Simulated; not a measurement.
# Molecular dynamics of CH8SSi2 (part 1 of 2)

CH8SSi2, SMILES [SiH3]CS[SiH3], computed with RKS r2SCAN/def2-SVP.

The geometry comes from this level: PBE0-D4/def2-TZVP.

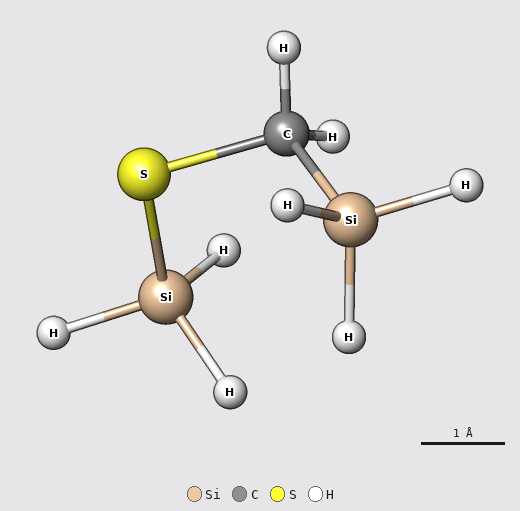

**Figure 1.** The starting structure (ball-and-stick view, seen at a tilt).

### Input file
```yaml
crystal:
  periodic: [false, false, false]
  atoms:
    - {symbol: Si, position_ang: [-1.651739, 0.823204, 0.352503]}
    - {symbol: C, position_ang: [-0.648143, -0.740036, 0.649132]}
    - {symbol: S, position_ang: [1.057870, -0.327624, 1.164894]}
    - {symbol: Si, position_ang: [2.017579, -0.217376, -0.729461]}
    - {symbol: H, position_ang: [-1.020080, 1.630857, -0.720717]}
    - {symbol: H, position_ang: [-1.699316, 1.613786, 1.607645]}
    - {symbol: H, position_ang: [-3.040154, 0.471666, -0.058317]}
    - {symbol: H, position_ang: [-0.633297, -1.397848, -0.223256]}
    - {symbol: H, position_ang: [-1.079782, -1.316727, 1.470504]}
    - {symbol: H, position_ang: [3.447663, 0.042953, -0.436430]}
    - {symbol: H, position_ang: [1.859143, -1.504538, -1.458815]}
    - {symbol: H, position_ang: [1.467156, 0.866582, -1.583880]}
basis:
  gaussian: {orbitals: def2-SVP}
hamiltonian: {xc: {name: r2SCAN}}
md: {timestep: 2 fs, n_steps: 20, ensemble: nvt_nose_hoover, temperature: 300, initial_velocities: maxwell_boltzmann, seed: 737}
```

Launched with:
```bash
dft run in.yaml --threads 4 --pin off --events-out ev --progress --plain --max-ram 10444MiB
```

### The program's output
```
Functional definition: r2SCAN
  name "r2SCAN"
  cite "Furness, Kaplan, Ning, Perdew & Sun, J. Phys. Chem. Lett. 11, 8208 (2020) doi:10.1021/acs.jpclett.0c02405"
  cite "Furness, Kaplan, Ning, Perdew & Sun, J. Phys. Chem. Lett. 11, 9248 (2020) doi:10.1021/acs.jpclett.0c03077"
  parent r2scan
  parameter k0 = 0.174
  parameter k1 = 0.065
  parameter a1 = 4.9479
  exchange = r2scan_x(k0 = k0, k1 = k1, a1 = a1)
  correlation = r2scan_c
1219 factors; their error is unknown
mean field evaluation 1: about -27742.2998 eV, gradient 3.9e1 eV
mean field evaluation 2: about -27737.5020 eV, gradient 5.5e1 eV
mean field evaluation 4: about -27746.2512 eV, gradient 1.5e0 eV
mean field evaluation 8: about -27746.2561 eV, gradient 4.0e-2 eV
mean field evaluation 16: about -27746.1642 eV, gradient 4.4e-5 eV
mean field -27746.16420255 eV, -1019.6527274181 hartree, gradient 4.4e-5 eV, S^2 0.000000; 0 other end points of the search recorded, 0 dependent functions left out
the calculation of the forces begins
reference -27746.16421382 eV, -1019.6527278324 hartree; 29, 29 occupied and 79, 79 virtual orbitals, 1219 factors
md step     0: t =     0.00 fs  T =   300.0 K  F+E_penalty+E_count = -27746.16420255 eV  E_kin = 0.387780 eV  conserved = -27745.77642255 eV  (26 SCF iters)
these checks for a lower state are left out or cut short: starts, cluster_reference, orbital_swaps, neighbouring_geometries, increment
1219 factors; their error is unknown
mean field -27746.03677733 eV, -1019.6480446276 hartree, gradient 1.2e-5 eV, S^2 0.000000; 0 other end points of the search recorded, 0 dependent functions left out
[... from here on the field's lines of each further geometry are left out, up to the last ...]
md step     1: t =     2.00 fs  T =   218.2 K  F+E_penalty+E_count = -27746.03677733 eV  E_kin = 0.282064 eV  conserved = -27745.75472071 eV  (28 SCF iters)
md step     2: t =     4.00 fs  T =   147.5 K  F+E_penalty+E_count = -27745.93895306 eV  E_kin = 0.190596 eV  conserved = -27745.74841822 eV  (28 SCF iters)
md step     3: t =     6.00 fs  T =   159.3 K  F+E_penalty+E_count = -27745.96913283 eV  E_kin = 0.205950 eV  conserved = -27745.76336768 eV  (30 SCF iters)
md step     4: t =     8.00 fs  T =   135.7 K  F+E_penalty+E_count = -27745.93535627 eV  E_kin = 0.175381 eV  conserved = -27745.76035110 eV  (30 SCF iters)
md step     5: t =    10.00 fs  T =    83.0 K  F+E_penalty+E_count = -27745.85866545 eV  E_kin = 0.107225 eV  conserved = -27745.75201789 eV  (30 SCF iters)
md step     6: t =    12.00 fs  T =   106.2 K  F+E_penalty+E_count = -27745.88439539 eV  E_kin = 0.137259 eV  conserved = -27745.74796242 eV  (30 SCF iters)
md step     7: t =    14.00 fs  T =   204.0 K  F+E_penalty+E_count = -27746.03290804 eV  E_kin = 0.263638 eV  conserved = -27745.77060680 eV  (29 SCF iters)
md step     8: t =    16.00 fs  T =   201.7 K  F+E_penalty+E_count = -27746.02099589 eV  E_kin = 0.260728 eV  conserved = -27745.76234080 eV  (29 SCF iters)
md step     9: t =    18.00 fs  T =   162.3 K  F+E_penalty+E_count = -27745.95258685 eV  E_kin = 0.209797 eV  conserved = -27745.74558862 eV  (30 SCF iters)
md step    10: t =    20.00 fs  T =   211.3 K  F+E_penalty+E_count = -27746.03292006 eV  E_kin = 0.273116 eV  conserved = -27745.76343612 eV  (31 SCF iters)
md step    11: t =    22.00 fs  T =   226.3 K  F+E_penalty+E_count = -27746.05253057 eV  E_kin = 0.292515 eV  conserved = -27745.76469580 eV  (29 SCF iters)
md step    12: t =    24.00 fs  T =   160.2 K  F+E_penalty+E_count = -27745.95863912 eV  E_kin = 0.207068 eV  conserved = -27745.75723389 eV  (30 SCF iters)
md step    13: t =    26.00 fs  T =   110.0 K  F+E_penalty+E_count = -27745.88226770 eV  E_kin = 0.142194 eV  conserved = -27745.74648872 eV  (31 SCF iters)
md step    14: t =    28.00 fs  T =   150.8 K  F+E_penalty+E_count = -27745.94963901 eV  E_kin = 0.194907 eV  conserved = -27745.76196293 eV  (30 SCF iters)
md step    15: t =    30.00 fs  T =   155.0 K  F+E_penalty+E_count = -27745.95959244 eV  E_kin = 0.200400 eV  conserved = -27745.76746316 eV  (30 SCF iters)
md step    16: t =    32.00 fs  T =    93.8 K  F+E_penalty+E_count = -27745.85634070 eV  E_kin = 0.121305 eV  conserved = -27745.74421814 eV  (30 SCF iters)
md step    17: t =    34.00 fs  T =   128.8 K  F+E_penalty+E_count = -27745.91329823 eV  E_kin = 0.166538 eV  conserved = -27745.75684472 eV  (28 SCF iters)
md step    18: t =    36.00 fs  T =   184.6 K  F+E_penalty+E_count = -27745.99247063 eV  E_kin = 0.238616 eV  conserved = -27745.76530567 eV  (30 SCF iters)
md step    19: t =    38.00 fs  T =   160.3 K  F+E_penalty+E_count = -27745.95305255 eV  E_kin = 0.207221 eV  conserved = -27745.75886415 eV  (30 SCF iters)
the calculation of the forces begins
reference -27745.88914668 eV, -1019.6426193015 hartree; 29, 29 occupied and 79, 79 virtual orbitals, 1219 factors
1219 factors; their error is unknown
mean field evaluation 192: about -27745.8891 eV, gradient 1.5e-4 eV
mean field -27745.88913531 eV, -1019.6426188837 hartree, gradient 2.0e-5 eV, S^2 0.000000; 1 other end points of the search recorded, 0 dependent functions left out
the calculation of the forces begins
reference -27745.88914668 eV, -1019.6426193015 hartree; 29, 29 occupied and 79, 79 virtual orbitals, 1219 factors
md step    20: t =    40.00 fs  T =   119.9 K  F+E_penalty+E_count = -27745.88913531 eV  E_kin = 0.155000 eV  conserved = -27745.74852783 eV  (28 SCF iters)
```

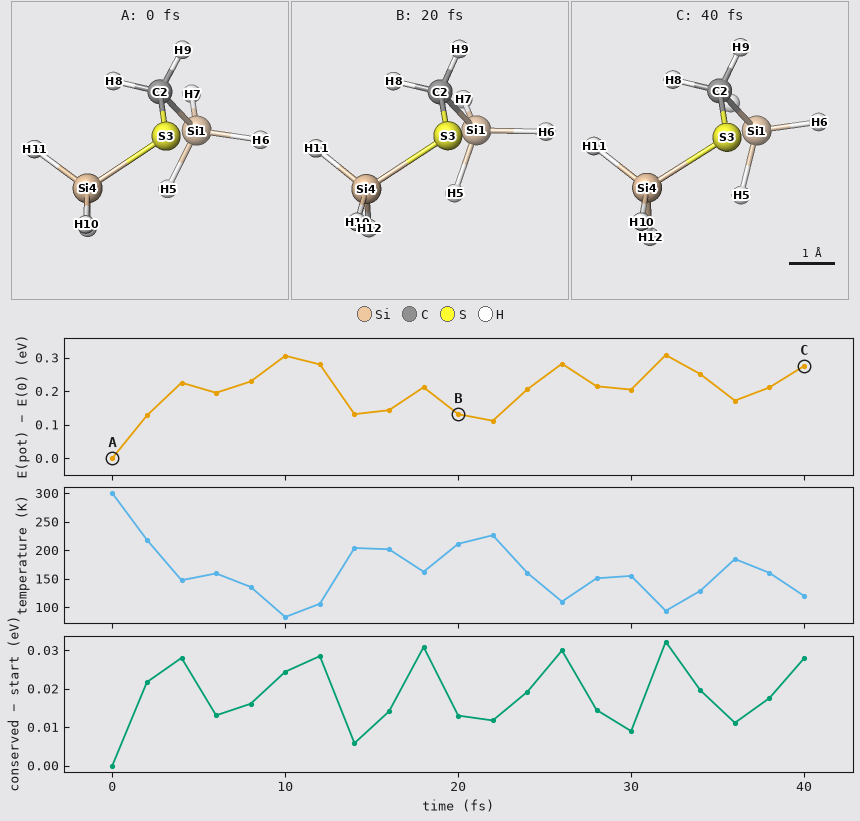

**Figure 2.** Frames of the molecular dynamics (ball-and-stick, seen at a tilt) above the curves, on which the letters mark them. The trajectory kept here has 21 frames over 40 fs. The temperature starts at 300 K, ranges from 83 to 300 K and averages 155 K over the second half. The potential energy ends 0.275 eV above its first value. The conserved quantity stays within 0.032 eV. After an unweighted best fit of the last frame on the first, the root-mean-square displacement is 0.22 Å, and H7 has moved furthest (0.40 Å).

```
Total energy: -27745.88914668 eV, -1019.6426193015 hartree
Atom 0 at    -1.685752     0.841577     0.339013 Å, force     0.706945    -1.133749    -1.718489 eV/Å
Atom 1 at    -0.666043    -0.756093     0.648223 Å, force     0.563992     0.806721     0.050032 eV/Å
Atom 2 at     1.123769    -0.322743     1.205626 Å, force    -1.133953    -0.403827    -0.301313 eV/Å
Atom 3 at     1.987378    -0.228736    -0.750935 Å, force     1.369502     0.051177    -0.136777 eV/Å
Atom 4 at    -0.934809     1.863530    -0.458663 Å, force     0.059166    -0.099015     0.170465 eV/Å
Atom 5 at    -2.071566     1.344369     1.601779 Å, force    -0.544453     0.695069     1.393312 eV/Å
Atom 6 at    -2.841767     0.430816    -0.525432 Å, force    -0.151899     0.101992     0.222057 eV/Å
Atom 7 at    -0.628370    -1.436492    -0.207177 Å, force     0.174392    -0.000562    -0.408770 eV/Å
Atom 8 at    -1.156845    -1.358033     1.419367 Å, force     0.124699     0.014243     0.516206 eV/Å
Atom 9 at     3.528522    -0.101767    -0.454538 Å, force    -1.179458    -0.224822    -0.288031 eV/Å
Atom 10 at     1.669998    -1.513503    -1.537404 Å, force     0.132273     0.684687     0.318072 eV/Å
Atom 11 at     1.642619     1.018531    -1.551683 Å, force    -0.121205    -0.491914     0.183236 eV/Å
Dipole moment:    -0.229038    -0.107059    -0.146441 e Å
```

### Trajectory as extended XYZ (Å, eV, eV/Å), 21 frames, from step=0 to step=20
```
12
Properties=species:S:1:pos:R:3:forces:R:3 step=0 time_fs=0.0 energy=-27746.16420 temperature=300.0
Si   -1.6517    0.8232    0.3525   -0.1038   0.0846  -0.0015
C    -0.6481   -0.7400    0.6491   -0.0677   0.1728  -0.0435
S     1.0579   -0.3276    1.1649    0.2611   0.0494   0.3923
Si    2.0176   -0.2174   -0.7295    0.0821   0.0082  -0.1172
H    -1.0201    1.6309   -0.7207    0.0506   0.0743  -0.0947
H    -1.6993    1.6138    1.6076   -0.0093   0.0720   0.1054
H    -3.0402    0.4717   -0.0583   -0.1265  -0.0278  -0.0394
H    -0.6333   -1.3978   -0.2233   -0.0302  -0.2434  -0.2675
H    -1.0798   -1.3167    1.4705   -0.1412  -0.1947   0.2344
H     3.4477    0.0430   -0.4364    0.1200   0.0210   0.0199
H     1.8591   -1.5045   -1.4588    0.0010  -0.1185  -0.0840
H     1.4672    0.8666   -1.5839   -0.0362   0.1021  -0.1043
12
Properties=species:S:1:pos:R:3:forces:R:3 step=1 time_fs=2.0 energy=-27746.03678 temperature=218.2
Si   -1.6558    0.8214    0.3506    0.0175   0.5279   0.8364
C    -0.6325   -0.7329    0.6546   -0.8569  -0.1569   0.6841
S     1.0523   -0.3295    1.1674    0.7111   0.1929   0.4830
Si    2.0208   -0.2189   -0.7336   -0.9567   0.1575   0.1842
H    -0.9952    1.6143   -0.7121    0.0666   0.1829  -0.0915
H    -1.6822    1.6218    1.6809   -0.1090  -0.4450  -0.8748
H    -3.0304    0.4771   -0.1265   -0.0592  -0.0011   0.1215
H    -0.6081   -1.3633   -0.2295   -0.1218  -0.5053  -0.3735
H    -1.0938   -1.3165    1.4968    0.2990   0.2059  -0.5824
H     3.4009    0.0491   -0.4970    1.2984   0.1599   0.3236
H     1.8355   -1.4825   -1.4368   -0.0654  -0.6043  -0.3962
H     1.4880    0.8746   -1.5591   -0.2237   0.2855  -0.3144
12
Properties=species:S:1:pos:R:3:forces:R:3 step=2 time_fs=4.0 energy=-27745.93895 temperature=147.5
Si   -1.6598    0.8204    0.3499    0.1551   0.6783   0.9627
C    -0.6195   -0.7263    0.6623   -1.2616  -0.5522   0.0442
S     1.0476   -0.3312    1.1705    1.1477   0.3216   0.5567
Si    2.0226   -0.2202   -0.7374   -1.1164   0.2745   0.2613
H    -0.9677    1.6047   -0.7070    0.0094   0.1911   0.0109
H    -1.6693    1.6127    1.7207   -0.2115  -0.5802  -1.2471
H    -3.0229    0.4825   -0.1899    0.0581   0.0297   0.2827
H    -0.5876   -1.3480   -0.2501   -0.2140  -0.2358   0.1772
H    -1.0964   -1.3085    1.5008    0.3844   0.1613  -0.6797
H     3.4038    0.0615   -0.5451    1.3817   0.1050   0.3843
H     1.8094   -1.4836   -1.4299   -0.0667  -0.6090  -0.4328
H     1.5003    0.8936   -1.5463   -0.2663   0.2155  -0.3205
12
Properties=species:S:1:pos:R:3:forces:R:3 step=3 time_fs=6.0 energy=-27745.96913 temperature=159.3
Si   -1.6636    0.8203    0.3506    0.3496   0.5722   0.5117
C    -0.6107   -0.7215    0.6701   -1.2041  -0.4593  -1.1972
S     1.0443   -0.3325    1.1743    1.5003   0.4183   0.5795
Si    2.0230   -0.2211   -0.7409   -0.3060   0.3458   0.0670
H    -0.9399    1.6025   -0.7015   -0.0906   0.1347   0.1505
H    -1.6644    1.5815    1.7127   -0.2976  -0.3834  -1.0254
H    -3.0131    0.4890   -0.2426    0.1245   0.0424   0.3968
H    -0.5753   -1.3418   -0.2638   -0.2557   0.0245   0.6110
H    -1.0843   -1.2942    1.4788    0.0527  -0.3254  -0.0237
H     3.4596    0.0778   -0.5786    0.2584  -0.1720   0.2677
H     1.7807   -1.5080   -1.4396    0.0327  -0.1150  -0.1899
H     1.5024    0.9208   -1.5458   -0.1641  -0.0826  -0.1480
12
Properties=species:S:1:pos:R:3:forces:R:3 step=4 time_fs=8.0 energy=-27745.93536 temperature=135.7
Si   -1.6669    0.8209    0.3519    0.5768   0.1598  -0.4094
C    -0.6057   -0.7181    0.6741   -1.0662  -0.0571  -1.7308
S     1.0428   -0.3333    1.1788    1.7082   0.4725   0.5320
Si    2.0229   -0.2216   -0.7443    0.3950   0.3276  -0.2032
H    -0.9155    1.6054   -0.6902   -0.1681   0.0838   0.2329
H    -1.6709    1.5355    1.6654   -0.3617   0.1345  -0.1733
H    -2.9986    0.4972   -0.2801    0.0800   0.0233   0.4240
H    -0.5727   -1.3346   -0.2542   -0.2136  -0.0633   0.4079
H    -1.0702   -1.2924    1.4558   -0.2898  -0.7213   0.6161
H     3.5254    0.0876   -0.6018   -0.7893  -0.4006   0.1747
H     1.7532   -1.5369   -1.4565    0.1581   0.4209   0.0869
H     1.4983    0.9449   -1.5510   -0.0294  -0.3802   0.0421
12
Properties=species:S:1:pos:R:3:forces:R:3 step=5 time_fs=10.0 energy=-27745.85866 temperature=83.0
Si   -1.6694    0.8218    0.3526    0.7862  -0.4453  -1.4844
C    -0.6041   -0.7149    0.6725   -1.3700  -0.1411  -0.6876
S     1.0433   -0.3335    1.1839    1.7468   0.4779   0.4119
Si    2.0234   -0.2216   -0.7480    0.6161   0.2497  -0.3062
H    -0.8975    1.6115   -0.6699   -0.1762   0.0881   0.2065
H    -1.6913    1.4947    1.6115   -0.4083   0.8012   1.0407
H    -2.9810    0.5062   -0.3014   -0.0720  -0.0275   0.3516
H    -0.5784   -1.3299   -0.2290   -0.1141  -0.4169  -0.2775
H    -1.0672   -1.3182    1.4565   -0.0684  -0.2973   0.2432
H     3.5609    0.0820   -0.6183   -1.2167  -0.4688   0.1444
H     1.7318   -1.5496   -1.4701    0.2331   0.6724   0.2287
H     1.4930    0.9544   -1.5545    0.0436  -0.4924   0.1286
12
Properties=species:S:1:pos:R:3:forces:R:3 step=6 time_fs=12.0 energy=-27745.88440 temperature=106.2
Si   -1.6708    0.8221    0.3514    0.8886  -0.6106  -1.5551
C    -0.6069   -0.7122    0.6688   -1.5902  -0.6875   0.3149
S     1.0460   -0.3331    1.1896    1.6172   0.4346   0.2290
Si    2.0247   -0.2213   -0.7521    0.4066   0.1522  -0.1483
H    -0.8863    1.6210   -0.6418   -0.1135   0.1502   0.0894
H    -1.7274    1.4845    1.5974   -0.4141   0.9511   1.3756
H    -2.9662    0.5142   -0.3093   -0.2583  -0.0891   0.2133
H    -0.5884   -1.3411   -0.2143   -0.0279  -0.4780  -0.5668
H    -1.0667   -1.3555    1.4664    0.2590   0.3720  -0.3827
H     3.5499    0.0584   -0.6294   -1.0120  -0.3889   0.1609
H     1.7193   -1.5366   -1.4750    0.2225   0.5558   0.1937
H     1.4893    0.9451   -1.5532    0.0221  -0.3616   0.0762
```

Cost: the run behind this (12 atoms in its input) took 35 s of wall time on 4 threads of AMD EPYC 7B13. The host was shared, so the time is rough. The program was a development build.
